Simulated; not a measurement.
# Run report: ZnO, single-point calculation

ZnO (4 atoms in the cell), computed with DFT PBE, scalar-relativistic, plane waves, PAW, no spin polarisation.

The structure derives from an entry of the Crystallography Open Database. It belongs to a series of runs on one base structure; here: strain +0.050 along x and y, -0.050 along z, atoms carried along. Figures and captions count atoms from 1; the log counts them from 0 in places.

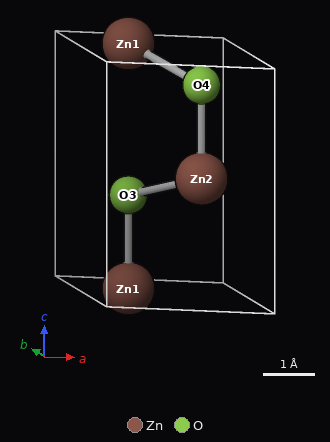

*The structure as given in the input (ball-and-stick view of the cell of the calculation, seen slightly off an axis; atoms are numbered from 1 in the order of the input). An atom can appear more than once, as a periodic image.*

Near neighbours in the periodic cell (some may lie outside the picture): Zn has 4 O at 1.89 to 2.05 Å; O has 4 Zn at 1.89 to 2.05 Å.

### The input
```yaml
crystal:
  lattice:
    - [3.4118686601, 0.0, 0.0]
    - [-1.70593433, 2.954764934, 0.0]
    - [0.0, 0.0, 4.94361]
  atoms:
    - { symbol: Zn, position: [0.3333333333, 0.6666666667, 0.0] }
    - { symbol: Zn, position: [0.6666666667, 0.3333333333, 0.5] }
    - { symbol: O, position: [0.3333333333, 0.6666666667, 0.3821] }
    - { symbol: O, position: [0.6666666667, 0.3333333333, 0.8821] }
basis:
  ecutwfc: 420
kpoints:
  mp_grid: { grid: [12, 12, 6] }
hamiltonian:
  xc: pbe
scf:
  occupations: { method: gaussian, width: 0.05 }
output:
  forces: true
  stress: true
  eigenvalues: true
  write_density: true
  write_potential: true
  elf: true
  volumetric_format: npy
```

Run on 1 thread of Arm Neoverse V1, 24 GiB of memory available, shared host.

Launched with:
```bash
dft run input.yaml --threads 1 --pin off --max-ram 2560MiB --backend cpu --events-out ev --progress --plain --runs-dir out
```

### Output
```
Engine: dft, aarch64-unknown-linux-gnu
Pseudopotentials: kind: paw
Pseudopotential: Zn, paw, valence charge 12, recommended cutoff 420 eV (normal), Zn.paw
Pseudopotential: O, paw, valence charge 6, recommended cutoff 420 eV (normal), O.paw
Functional definition: PBE
  parameter kappa = 0.804
  parameter beta = 0.06672455060314922
  exchange = pbe_x(kappa = kappa, mu = beta*pi^2/3)
  correlation = pbe_c(beta = beta)
Crystal: 4 atoms, lattice volume = 49.838 Å³
Basis set: ecut = 420 eV, 953 PW (Γ), exchange–correlation on 48×48×72 points (8 copies of the dense FFT grid, shifted against one another)
Bands: 22, of which v1, the nominal top of the filled ones, is band 18 counted from 1 (17 counted from 0)
Symmetry: 12 space group operations
Space group: P63mc (ITA 186), of the structure as read, at distance tolerance 3.7e-5 Å
k-points: 76 of 864 (time reversal used)
Non-local potential: Zn, projectors of the file, l = 0: 2, l = 1: 2, l = 2: 3, l = 3: 1
Non-local potential: O, projectors of the file, l = 0: 2, l = 1: 2, l = 2: 1
PAW form: soft (Blöchl's): semilocal exchange-correlation on the pseudo side does not see the compensation charge
PAW one-centre angular grid: Zn, 590 points (default); XC on 64 Gauss nodes
PAW one-centre angular grid: O, 110 points (default); XC on 64 Gauss nodes
Initial density: superposition of atomic densities (neutral atoms: chi_scale 0, normalization atom), corrected by the library's trained network
Initial wavefunctions: pseudopotential atomic-orbital guess
Functional: x = pbe(κ = 0.804, μ = 0.2195149727645171), c = pbe(β = 0.06672455060314922)
SCF iter   1: F=—  HF=-7773.470097 eV  |F-HF|=—  |Δ(HF+E_count)|=         —  Δρ=9.03e-4  dr2=1.67e-4  ethr=1.77e-3  ⟨swp⟩=6.1  Hψ=7314  notcnv=0
preconditioner: auto → Resta (q_TF=auto, 2.584 Å⁻¹)  ε∞=7.6  [insulator: Δε(μ)=0.745 eV  Ē_g=12.305 eV  σ=0.050 eV  W_gap=1.00  n_scr=22 (ndim 8)  ℏωp=31.6 eV  f_vac=0.058  D(μ)=0.00/eV (n_scr^D=0)  ε∞_Penn≈7.6]
SCF iter   2: F=—  HF=-7773.471425 eV  |F-HF|=—  |Δ(HF+E_count)|=   1.33e-3  Δρ=4.67e-4  dr2=4.15e-5  ethr=4.64e-7  ⟨swp⟩=2.6  Hψ=3788  notcnv=0
SCF iter   3: F=—  HF=-7773.471658 eV  |F-HF|=—  |Δ(HF+E_count)|=   2.33e-4  Δρ=2.64e-4  dr2=1.70e-5  ethr=1.15e-7  ⟨swp⟩=2.0  Hψ=2884  notcnv=0
SCF iter   4: F=—  HF=-7773.471690 eV  |F-HF|=—  |Δ(HF+E_count)|=   3.17e-5  Δρ=4.51e-5  dr2=8.01e-7  ethr=4.71e-8  ⟨swp⟩=2.0  Hψ=2825  notcnv=0
SCF iter   5: F=—  HF=-7773.471691 eV  |F-HF|=—  |Δ(HF+E_count)|=   1.48e-6  Δρ=1.97e-5  dr2=1.42e-7  ethr=2.23e-9  ⟨swp⟩=2.0  Hψ=2834  notcnv=0
SCF iter   6: F=-7773.471692 eV  HF=-7773.471692 eV  |F-HF|=4.01e-9  |Δ(HF+E_count)|=   2.68e-7  Δρ=3.23e-6  dr2=6.15e-9  ethr=2.78e-10  ⟨swp⟩=9.0  Hψ=12162  notcnv=0
SCF 1 converged in 6 iterations: F = -7773.471692 eV  dr2 = 6.15e-9
  greatest PAW one-centre occupation: 0.987 electrons in one spin orbital (limit 2), on the Zn atom at site 0 (counted from 0), in its partial waves of l = 2
```

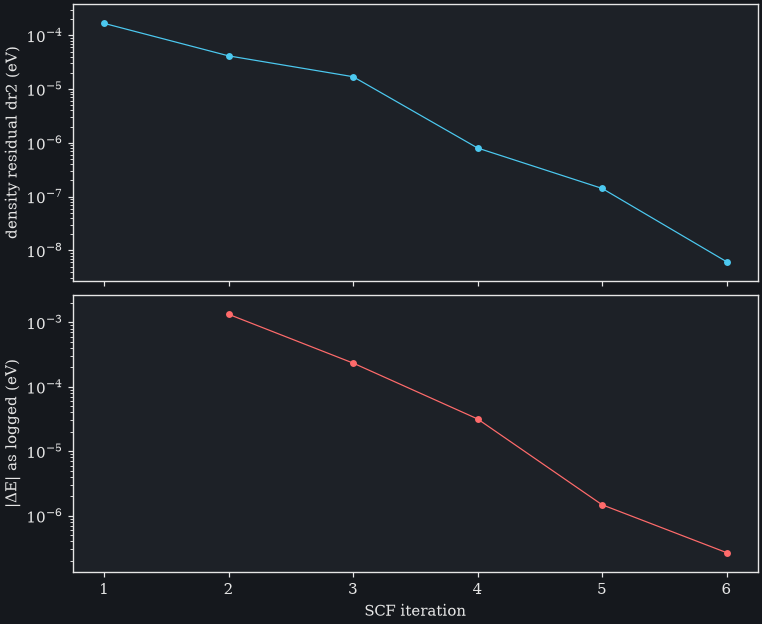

*Convergence of the self-consistent field: density residual dr2 and size of the energy change against the SCF iteration.*

The residual falls at every step.

```
SCF converged after 6 iterations
Free energy (F): -7773.471692 eV
Harris-Foulkes:  -7773.471692 eV  (|F-HF|=4.01e-9)
Internal energy: -7773.471692 eV  (E = F + TS)
E sigma→0 (E₀):  -7773.471692 eV
Fermi energy:    6.918036 eV
--- Per-component energies (eV) ---
  E_band       = 46.370101
  E_kinetic    = 609.925694
  E_local      = -4091.170657  (includes V_loc(G=0)·N_el)
  E_nonlocal   = 1335.460929
  E_hartree    = 1680.588076
  E_xc         = -419.195704
  E_vxc        = -288.811042  (∫ρ·V_xc dr)
  E_paw        = -3980.822107  (= ΣΔE_a)
  E_vpaw       = -880.216632  (= ΣTr[D̂ρ^β])
  E_aug_tail   = 0.004011  (compensation charges beyond the density's cutoff)
  E_ewald      = -2908.261934
  E_smearing   = -0.000000  (= −TS)
  E_closure    = -0.000000  (closes the sum)
  Σ components = -7773.471692   (vs F -7773.471692, Δ=0.00e0)
--- Forces (eV/Å), atoms counted from 1 ---
  atom   1  Zn    -0.00000000     0.00000000    -0.96707803
  atom   2  Zn     0.00000000     0.00000000    -0.96707803
  atom   3  O     -0.00000000     0.00000000     0.96707712
  atom   4  O      0.00000000    -0.00000000     0.96707712
  max |Σ_I F_I| component: 1.82e-6 eV/Å
--- Stress (GPa, compression-positive) ---
       -6.748902       0.000000       0.000000
        0.000000      -6.748902      -0.000000
        0.000000       0.000000      14.550225
  P = ⅓ Tr σ = 0.3508 GPa (3.508 kbar)
--- Band table (eV; the first three rows and the last of 76) ---
  k-point 0: bands = ["-11.1937", "-10.3848", "1.0864", "1.0864", "1.0996", "1.3056", "1.3056", "1.4954", "2.0408", "2.0408", "2.2935", "2.2935", "2.4872", "5.4906", "5.4906", "6.4713", "6.4713", "6.5453", "7.2908", "11.3296", "15.5665", "18.3721"]
  k-point 1: bands = ["-11.1408", "-10.4398", "1.0319", "1.0874", "1.0874", "1.2015", "1.2756", "1.2756", "2.0692", "2.0692", "2.2899", "2.2899", "2.9592", "5.5605", "5.5605", "5.9846", "6.4101", "6.4101", "7.9950", "11.2141", "15.6823", "18.3564"]
  k-point 2: bands = ["-10.9952", "-10.5899", "0.8874", "0.8894", "1.1007", "1.1007", "1.2074", "1.2074", "2.1385", "2.1385", "2.2679", "2.2679", "3.7594", "5.2695", "5.7490", "5.7490", "6.2401", "6.2401", "9.0415", "10.8014", "16.1821", "18.3933"]
  k-point 75: bands = ["-10.4281", "-10.4281", "0.8504", "0.8504", "1.3269", "1.3269", "1.6296", "1.6296", "2.0965", "2.0965", "2.5266", "2.5266", "3.0556", "3.0556", "4.0698", "4.0698", "5.7310", "5.7310", "14.4575", "14.4575", "14.5992", "14.5992"]
```

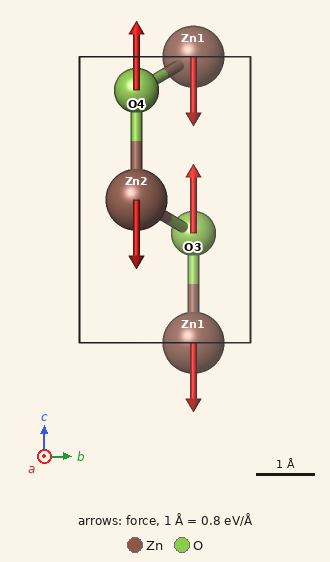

*Forces on the atoms as red arrows (ball-and-stick view of the cell of the calculation, along the a axis; atoms are numbered from 1 in the order of the input).*

The largest act on Zn1, Zn2 (0.97 eV/Å); O3, O4 (0.97 eV/Å). The geometry is not a stationary point of this energy.

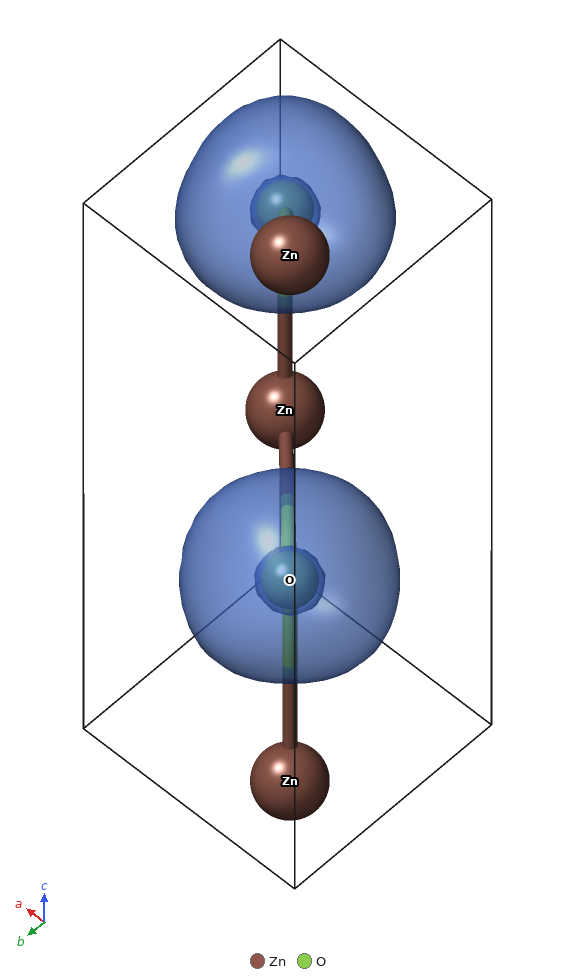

*Isosurface of the ELF at 0.6 (blue), seen at an oblique angle. Core shells and regions of very low density are left out. Sticks mark near contacts. The outline is the cell set on symmetry axes.*

Values along the shortest contacts: Zn–O (1.89 Å): the ELF is about 0.30 at the midpoint. Zn–O (2.05 Å): the ELF is about 0.20 at the midpoint. Core electrons are frozen (PAW), so the fields are smoothed inside the atomic spheres.

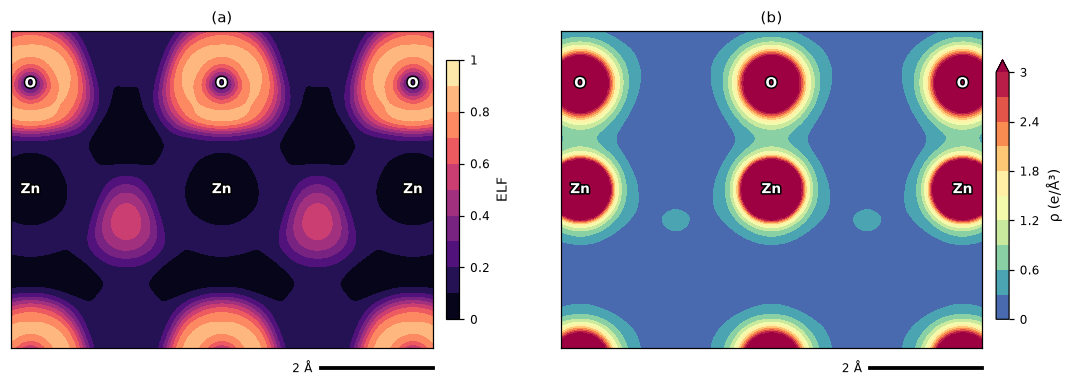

*(a) electron localisation function; (b) valence charge density (pseudo) on the (100) plane of the conventional cell.*

Atoms in the plane: Zn and O. Zn–O (1.89 Å): ρ at the midpoint is about 0.75 e/Å³; the ELF is about 0.30 at the midpoint. Away from the nuclei the density in this plane falls to 0.04 e/Å³ at its lowest.

### Results in brief

- outcome: converged
- space group (tolerance 0.01 Å): P6₃mc (186)
- electrons treated: 36
- free energy: −7773.4717 eV
- Fermi energy: 6.918 eV
- gap on the k-point mesh: 0.75 eV
- pressure: 0.35 GPa
- largest force (length of the vector): 0.967 eV/Å
- wall time: 9.6 s
- peak memory: 0.37 GiB
